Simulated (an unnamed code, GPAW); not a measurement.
**Accuracy in the optics of TiO2 (model structure)**

Aim: to see which settings the spectrum of TiO2 (model structure) depends on. The cell was made here by substitution or stacking, whether or not such a phase is known. The cell is first relaxed with the unnamed code.

Calculated with GPAW 26.7.0; DFT, PBE, plane-wave PAW (GPAW data sets), scalar-relativistic, RPA, optical limit.

## Step 1: The starting structure

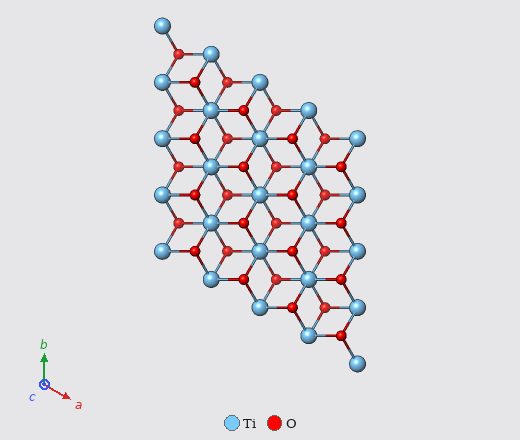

Start, viewed from above; titanium blue, oxygen red. 4×4×1 cells are drawn. Some periodic images of atoms are drawn too.

The cell holds 3 atoms: 1 Ti and 2 O. Cell: a = 2.765 Å, b = 2.765 Å, c = 28.414 Å, α = 90.0°, β = 90.0°, γ = 120.0°. All S replaced by O in a single layer of TiS2. Vacuum lies along c. The height across the vacuum is the one that the program set for its solve, not the one typed.

## Step 2: Relaxation

Spectra hang on bond lengths, so the cell is first brought to its minimum.

This step: DFT, PBE, plane-wave PAW, default files, scalar-relativistic, relaxation (unnamed code).

input.yaml reads:

```yaml
crystal:
  lattice:
    - [2.76464216, 0.0, 0.0]
    - [-1.38232108, 2.39425035, 0.0]
    - [0.0, 0.0, 18.8475]
  atoms:
    - { symbol: Ti, position: [0.0, 0.0, 0.5] }
    - { symbol: O, position: [0.33333333, 0.66666667, 0.43879176] }
    - { symbol: O, position: [0.66666667, 0.33333333, 0.56120824] }
  periodic: [true, true, false]
kpoints:
  mp_grid: { grid: [9, 9, 1] }
scf:
  occupations: { method: fermi_dirac, width: 0.05 }
hamiltonian:
  xc: pbe
output:
  forces: true
  stress: true
  write_density: true
  write_potential: true
  elf: true
  volumetric_format: npy
relax:
  f_tol: 0.02
  max_steps: 50
  cell: {}
```

Started as:

```bash
> dft run input.yaml --threads 1 --pin off --max-ram 4096MiB --backend cpu --events-out ev --progress --plain --runs-dir out
```

Numbers of over 12 decimals in the logs are rounded to 6 here.

What it wrote:

```text
[...]
F+E_penalty+E_count = -3638.31832613 eV   max|allowed force component| = 2.642e-3 eV/Å   (the final SCF, on the basis selected at the relaxed cell)
  cell:  # Å, volume = 219.8765 Å³
    - [2.989195, 0.0, 0]
    - [-1.494597, 2.588719, 0]
    - [0, 0, 28.414489]
  atoms:
    - { symbol: Ti, position: [0, 0, 0.331653] }
    - { symbol: O, position: [0.333333, 0.666667, 0.297690] }
    - { symbol: O, position: [0.666667, 0.333333, 0.365616] }
[key lines of the parts left out:]
SCF converged after 7 iterations
Free energy (F): -3638.318326 eV
Fermi energy:    -6.904794 eV
P = ½ c Tr σ = 0.0079 N/m
```

The job ended after 21 s (1 thread of Arm Neoverse V2, shared host; peak memory 0.42 GiB).

With the open boundary the program solves in a cell lengthened to 28.4 Å along the normal; volumes below are of that cell.

The steps of the relaxation:

| step | energy less that of the first step (eV) | largest force component (eV/Å) | volume (Å³) |
| --- | --- | --- | --- |
| 1 | 0.0000 | 2.0872 | 188.08 |
| 2 | -0.7157 | 0.3888 | 206.75 |
| 3 | -0.7822 | 0.0605 | 215.03 |
| 4 | -0.7834 | 0.0322 | 216.73 |
| 5 | -0.7834 | 0.0020 | 216.94 |
| 6* | -0.8411 | 0.0015 | 216.94 |
| 7 | -0.8437 | 0.0006 | 219.42 |
| 8 | -0.8435 | 0.0026 | 219.88 |
| 9* | -0.8456 | 0.0026 | 219.88 |

Relaxation steps marked * repeat the geometry before them on a plane-wave basis chosen anew for their cell, so energy and pressure can jump there.

Forces are held to the 12 operations that the run works with; a distortion that breaks them can't arise in this run.

| cell as run | before | after | change |
| --- | --- | --- | --- |
| a (Å) | 2.765 | 2.989 | +8.1 % |
| b (Å) | 2.765 | 2.989 | +8.1 % |

The atoms that moved most (Å, along periodic axes as changes of fractional coordinates times the final cell, across vacuum about the mean position):

| atom | dx | dy | dz | length |
| --- | --- | --- | --- | --- |
| O3 | 0.000 | 0.000 | -0.189 | 0.189 |
| O2 | 0.000 | 0.000 | 0.189 | 0.189 |

Final coordinates:

```cif
data_structure
_symmetry_space_group_name_H-M 'P 1'
_symmetry_Int_Tables_number 1
_cell_length_a 2.9892
_cell_length_b 2.9892
_cell_length_c 28.4145
_cell_angle_alpha 90.000
_cell_angle_beta 90.000
_cell_angle_gamma 120.000
_cell_volume 219.88
loop_
_atom_site_label
_atom_site_type_symbol
_atom_site_fract_x
_atom_site_fract_y
_atom_site_fract_z
_atom_site_occupancy
Ti1 Ti 0.00000 0.00000 0.33165 1
O2 O 0.33333 0.66667 0.29769 1
O3 O 0.66667 0.33333 0.36562 1
```

The relaxation ends with a largest force component of 0.0026 eV/Å.

## Step 3: Ground state

The self-consistent density comes first; it also tells whether there is a gap, which decides the occupations and the need for a Drude term.

This step: DFT, PBE, plane-wave PAW (GPAW data sets), scalar-relativistic, ground state (GPAW 26.7.0).

The cell differs from the one that the last finished run ended in (c 28.414 → 18.848 Å).

gs.py reads:

```python
from ase import Atoms
from ase.dft.bandgap import bandgap
from gpaw import GPAW, PW, FermiDirac

atoms = Atoms(['Ti', 'O', 'O'],
              cell=[[2.98919477, 0.00000000, 0.00000000],
                    [-1.49459738, 2.58871861, 0.00000000],
                    [0.00000000, 0.00000000, 18.84750000]],
              scaled_positions=[[0.00000000, 0.00000000, 0.50000000],
                                [0.33333333, 0.66666667, 0.44879668],
                                [0.66666667, 0.33333333, 0.55120332]],
              pbc=[True, True, False])
atoms.calc = GPAW(mode=PW(500), xc='PBE', kpts={'size': (9, 9, 1), 'gamma': True},
                  occupations=FermiDirac(0.05), maxiter=150, txt='gs.txt')
print('energy (eV)', atoms.get_potential_energy())
print('Fermi level (eV)', atoms.calc.get_fermi_level())
print('valence electrons', atoms.calc.get_number_of_electrons())
print('gap (eV)', bandgap(atoms.calc, output=None)[0])
print('direct gap (eV)', bandgap(atoms.calc, direct=True, output=None)[0])
atoms.calc.write('gs.gpw')
```

Started as:

```bash
> OMP_NUM_THREADS=1 python gs.py
```

What it wrote:

```text
__  _  _
 | _ |_)|_||  |
 |__||  | ||/\| - 26.7.0

Versions:
  Python: 3.12.14
  ASE:    3.29.0
  Numpy:  2.5.5
  Scipy:  1.18.1
  Libxc:  7.0.0

Input parameters:
  mode=PW(ecut=500.0),
  kpts=MonkhorstPack(size=(9, 9, 1), gamma=True),
  maxiter=150,
  occupations=Occupations(name='fermi-dirac', width=0.05, fixmagmom=False),
  xc=XC(name='PBE')

Diagonalizing LCAO Hamiltonian
Converting LCAO to pw mode

           O

[...]
|         17 |         1.921 |     0.000 |
|         18 |         2.410 |     0.000 |

Gap: 2.764 eV
Transition (v -> c):
  (s=0, k=7, n=11, [0.22, 0.11, 0.00]) -> (s=0, k=0, n=12, [0.00, 0.00, 0.00])
Direct/indirect transitions are different
Direct gap: 2.908 eV
Transition at: (s=0, k=0, n=11, [0.00, 0.00, 0.00])
vacuum-level: 2.845  # V

--- standard output ---
energy (eV) -24.907841
Fermi level (eV) -4.381373
valence electrons 24.0
gap (eV) 2.763588
direct gap (eV) 2.907631
[key lines of the parts left out:]
Converged in 14 steps
Free energy:     -24.907841
dipole moment: (-4.814139, -8.338333, 0.000005)  # |e|*Ang
```

This step gave:

```
energy                 : -24.91 eV
Fermi energy           : -4.381 eV
gap on the k-mesh      : 2.764 eV
direct gap on the mesh : 2.908 eV
electrons              : 24
```

There is a gap, 2.76 eV on this mesh (points off the mesh can give less), so no carriers' term is needed.

## Step 4: Bands for the response

At the fixed density, many empty bands are solved on the mesh of the response, since the spectrum sums over them.

This step: DFT, PBE, plane-wave PAW (GPAW data sets), scalar-relativistic, bands at fixed density (GPAW 26.7.0).

nscf.py reads:

```python
from ase.dft.bandgap import bandgap
from gpaw import GPAW, FermiDirac

calc = GPAW('gs.gpw').fixed_density(kpts={'size': (24, 24, 1), 'gamma': True}, nbands=48, convergence={'bands': 42},
                                    occupations=FermiDirac(0.001), txt='nscf.txt')
print('gap (eV)', bandgap(calc, output=None)[0])
print('direct gap (eV)', bandgap(calc, direct=True, output=None)[0])
print('top band over the Fermi level (eV)', min(calc.get_eigenvalues(kpt=k)[41] for k in range(len(calc.get_ibz_k_points()))) - calc.get_fermi_level())
calc.write('full.gpw', mode='all')
```

Started as:

```bash
> OMP_NUM_THREADS=1 python nscf.py
```

What it wrote:

```text
Diagonalizing LCAO Hamiltonian
Converting LCAO to pw mode
convergence criteria:
- Maximum integral of absolute [eigenst]ate change: 4e-08 eV^2 / valence electron
maximum number of iterations: 150

SCF iterations
|iter     |      energy | eigst |  dens |
|iter:   1||             | +3.37 |       |
|iter:   2||             | +1.96 |       |
|iter:   3||             | +0.98 |       |
[...]
|iter:  14||             | -6.35 |       |
|iter:  15||             | -6.87 |       |
|iter:  16||             | -7.44c|       |
SCF steps: 16
  __  _  _
 | _ |_)|_||  |
 |__||  | ||/\| - 26.7.0

Versions:
  Python: 3.12.14
  ASE:    3.29.0
  Numpy:  2.5.5
  Scipy:  1.18.1
  Libxc:  7.0.0

Input parameters:
  mode=PW(ecut=500.0),
  convergence={'bands': 42},
  gpts=array([16, 16, 98]),
  kpts=MonkhorstPack(size=(24, 24, 1), gamma=True),
  maxiter=150,
  nbands=48,
  occupations=Occupations(name='fermi-dirac', width=0.001, fixmagmom=False),
  parallel={},
  xc=XC(name='PBE')

--- standard output ---
gap (eV) 2.718141
direct gap (eV) 2.907631
top band over the Fermi level (eV) 19.960770
```

Numbers from this step:

```
gap on the k-mesh : 2.718 eV
```

## Step 5: Dielectric function, RPA

Local fields let the induced charge screen the field inside the cell, which as a rule lowers ε, most along directions where the density is uneven.

This step: DFT, PBE, plane-wave PAW (GPAW data sets), scalar-relativistic, RPA, optical limit (GPAW 26.7.0).

df.py reads:

```python
from gpaw.response.df import DielectricFunction

df = DielectricFunction('full.gpw', frequencies={'type': 'nonlinear', 'domega0': 0.03, 'omega2': 8},
                        ecut=50,
                        eta=0.05,
                        nbands=42,
                        truncation='2D',
                        txt='df.txt')
for direction in ['x', 'z']:
    df.get_polarizability(xc='RPA', direction=direction, filename=f'df_{direction}.csv')
```

Started as:

```bash
> OMP_NUM_THREADS=1 python df.py
```

What it wrote:

```text
Using integrator: PointIntegrator
NonLinearFrequencyDescriptor(from 0.000 to 85.358 eV, 526 points)
Nonperiodic BCs:  [False False  True]
Using integrator: PointIntegrator
NonLinearFrequencyDescriptor(from 0.000 to 85.358 eV, 526 points)
Nonperiodic BCs:  [False False  True]

Calculating chi0 body with:
    Ground state adapter containing:
    Number of spins: 1
    Number of kpoints: 576
    Number of irreducible kpoints: 157
    Number of completely occupied states: 12
    Number of partially occupied states: 12

    Linear response parametrization:
    q_c: [0.0, 0.0, 0.0]
[...]
Calculating chi0 optical extensions with:
    Ground state adapter containing:
    Number of spins: 1
    Number of kpoints: 576
    Number of irreducible kpoints: 157
    Number of completely occupied states: 12
    Number of partially occupied states: 12

    Linear response parametrization:
    Number of frequency points: 526
    Planewave cutoff: 50.0
    Number of bands: 42
    Number of planewaves: 123
    Broadening (eta): 0.05
Integrating chi0 head and wings.

Symmetries of q_c:
    Direct symmetries (Uq -> q): 4
    Indirect symmetries (TUq -> q): 0
In total 4 allowed symmetries.

157 groups of equivalent kpoints. 72.743056% reduction.

Integral kind: spectral function wings
```

This step gave:

| Property | Result |
| --- | --- |
| static polarisability along x | 1.964 Å |

The absorbance of the free sheet, E ∥ x has structure finer than the step of the table below, so its rows give means over 1 eV, whole bins alone (the curve runs from 0 to 19.9 eV). Peaks (eV: height): 3.7: 6.00, 4.4: 10.6, 5.5: 8.86, 6.1: 13.4, 7.2: 15.6, 8.0: 13.1, 9.8: 7.09.

Sum at mesh points, not converged in k; values under the direct gap are tails of Lorentzian lines. Absorbance of the free sheet, E ∥ x against photon energy; means over each step:

| photon energy (eV) | absorbance of the free sheet, E ∥ x (%) |
| --- | --- |
| 1 | 0.00626 |
| 2 | 0.0424 |
| 3 | 2.01 |
| 4 | 5.95 |
| 5 | 6.98 |
| 6 | 9.49 |
| 7 | 13.0 |
| 8 | 8.13 |
| 9 | 4.16 |
| 10 | 3.57 |
| 11 | 1.06 |
| 12 | 1.35 |
| 13 | 1.81 |
| 14 | 2.36 |
| 15 | 3.43 |
| 16 | 3.56 |
| 17 | 4.12 |
| 18 | 4.69 |
| 19 | 4.72 |

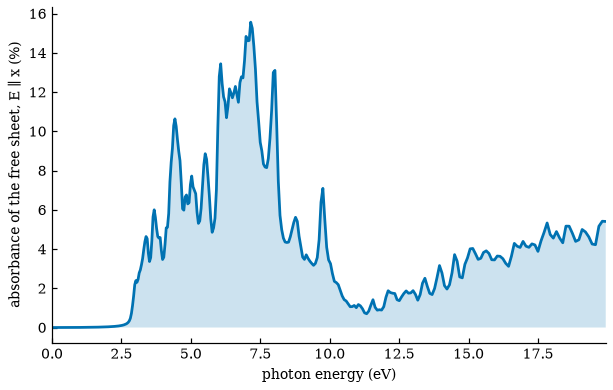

Absorbance of the free sheet, E ∥ x, plotted against photon energy.

## Step 6: Fewer bands

Against step 5, at the same geometry, the band count changes.

How many empty bands does the window need?

df.py, as its differences from that of step 5:

```diff
@@ -5,6 +5,6 @@
                         eta=0.05,
-                        nbands=42,
+                        nbands=22,
                         truncation='2D',
                         txt='df.txt')
-for direction in ['x', 'z']:
+for direction in ['x']:
     df.get_polarizability(xc='RPA', direction=direction, filename=f'df_{direction}.csv')
```

Started as:

```bash
> OMP_NUM_THREADS=1 python df.py
```

What it wrote:

```text
Using integrator: PointIntegrator
NonLinearFrequencyDescriptor(from 0.000 to 71.584 eV, 508 points)
Nonperiodic BCs:  [False False  True]
Using integrator: PointIntegrator
NonLinearFrequencyDescriptor(from 0.000 to 71.584 eV, 508 points)
Nonperiodic BCs:  [False False  True]

Calculating chi0 body with:
    Ground state adapter containing:
    Number of spins: 1
    Number of kpoints: 576
    Number of irreducible kpoints: 157
    Number of completely occupied states: 12
    Number of partially occupied states: 12

    Linear response parametrization:
    q_c: [0.0, 0.0, 0.0]
[...]
Calculating chi0 optical extensions with:
    Ground state adapter containing:
    Number of spins: 1
    Number of kpoints: 576
    Number of irreducible kpoints: 157
    Number of completely occupied states: 12
    Number of partially occupied states: 12

    Linear response parametrization:
    Number of frequency points: 508
    Planewave cutoff: 50.0
    Number of bands: 22
    Number of planewaves: 123
    Broadening (eta): 0.05
Integrating chi0 head and wings.

Symmetries of q_c:
    Direct symmetries (Uq -> q): 4
    Indirect symmetries (TUq -> q): 0
In total 4 allowed symmetries.

157 groups of equivalent kpoints. 72.743056% reduction.

Integral kind: spectral function wings
```

This step gave:

* static polarisability along x: 1.848 Å

The runs together. The absorbance of the free sheet by photon energy; read off at these points:

| photon energy (eV) | base run (%) | fewer bands (%) |
| --- | --- | --- |
| 0.0 | 0 | 0 |
| 1.0 | 0.00545 | 0.00549 |
| 2.0 | 0.0354 | 0.0358 |
| 3.0 | 2.30 | 2.32 |
| 4.0 | 3.52 | 3.57 |
| 4.4 | 10.4 | 10.5 |
| 5.0 | 7.45 | 7.51 |
| 5.5 | 8.69 | 8.70 |
| 6.0 | 11.7 | 11.8 |
| 7.0 | 14.8 | - |
| 7.2 | 15.3 | - |
| 8.0 | 13.1 | - |
| 9.0 | 3.78 | - |
| 10.0 | 3.33 | - |
| 11.0 | 1.11 | - |
| 12.0 | 1.40 | - |
| 13.0 | 1.88 | - |
| 14.0 | 2.95 | - |
| 15.0 | 3.75 | - |
| 16.0 | 3.58 | - |
| 17.0 | 4.29 | - |
| 18.0 | 4.64 | - |
| 19.0 | 4.61 | - |

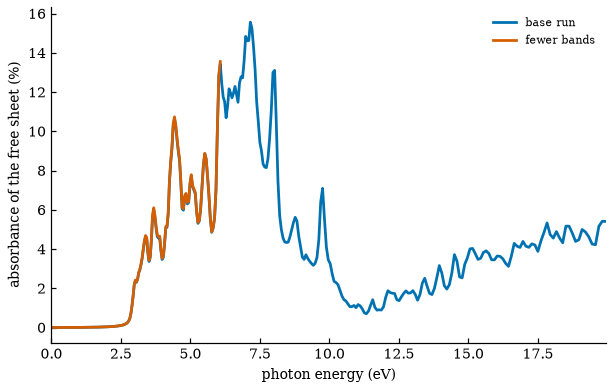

Absorbance of the free sheet against photon energy.

The static polarisability goes from 1.96 to 1.85 Å.

## Step 7: Local-field cutoff, 100 eV

Local fields come from the short-wavelength part of the response; the cutoff sets how many plane waves describe it.

df.py reads:

```python
from gpaw.response.df import DielectricFunction

df = DielectricFunction('full.gpw', frequencies={'type': 'nonlinear', 'domega0': 0.03, 'omega2': 8},
                        ecut=100,
                        eta=0.05,
                        nbands=42,
                        truncation='2D',
                        txt='df.txt')
for direction in ['z']:
    df.get_polarizability(xc='RPA', direction=direction, filename=f'df_{direction}.csv')
```

Started as:

```bash
> OMP_NUM_THREADS=1 python df.py
```

What it wrote:

```text
Using integrator: PointIntegrator
NonLinearFrequencyDescriptor(from 0.000 to 85.358 eV, 526 points)
Nonperiodic BCs:  [False False  True]
Using integrator: PointIntegrator
NonLinearFrequencyDescriptor(from 0.000 to 85.358 eV, 526 points)
Nonperiodic BCs:  [False False  True]

Calculating chi0 body with:
    Ground state adapter containing:
    Number of spins: 1
    Number of kpoints: 576
    Number of irreducible kpoints: 157
    Number of completely occupied states: 12
    Number of partially occupied states: 12

    Linear response parametrization:
    q_c: [0.0, 0.0, 0.0]
[...]
Calculating chi0 optical extensions with:
    Ground state adapter containing:
    Number of spins: 1
    Number of kpoints: 576
    Number of irreducible kpoints: 157
    Number of completely occupied states: 12
    Number of partially occupied states: 12

    Linear response parametrization:
    Number of frequency points: 526
    Planewave cutoff: 100.0
    Number of bands: 42
    Number of planewaves: 349
    Broadening (eta): 0.05
Integrating chi0 head and wings.

Symmetries of q_c:
    Direct symmetries (Uq -> q): 4
    Indirect symmetries (TUq -> q): 0
In total 4 allowed symmetries.

157 groups of equivalent kpoints. 72.743056% reduction.

Integral kind: spectral function wings
```

[end of part 1 of 2]

[Machine, clock and banner lines and Python warnings are left out of the logs.]

[Logs are printed without paths, hosts, clocks, repeated set-up lines and the standing remarks that a program may print on its own settings, such as how far it seeks lower states.]

[Hosts, paths, dates, database ids (printed as entryN), source tags and the programs' standing remarks are cut or masked in the printed files.]
